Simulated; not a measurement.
# NbTe₂: electron bands, by element

A single layer of NbTe₂ with a hexagonal cell, 3.6 Å from its lowest to its highest nuclei, a = 3.720 Å in the plane. Computed with PBE (a plane-wave cutoff of 420 eV and 18 × 18 × 1 k-points). The size of the dots shows how much of each state lies on each element, as shares of the weight projected on atoms.

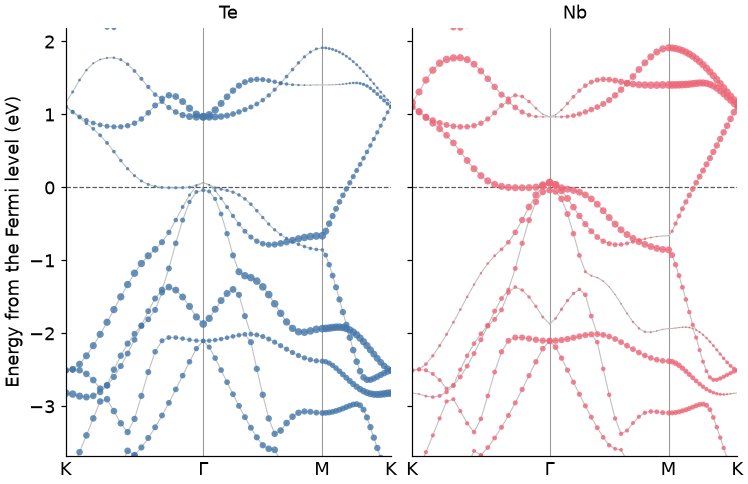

Within 0.3 eV of the Fermi level the states on these lines have 78 % of their weight on Nb and 22 % on Te. Spin–orbit coupling is left out.

Measured cost: 8 s on 4 threads of Arm Neoverse V1, shared host (SCF, bands and DOS, PBE, NbTe2, 3 atoms, k-mesh 18×18×1, cutoff 420 eV).
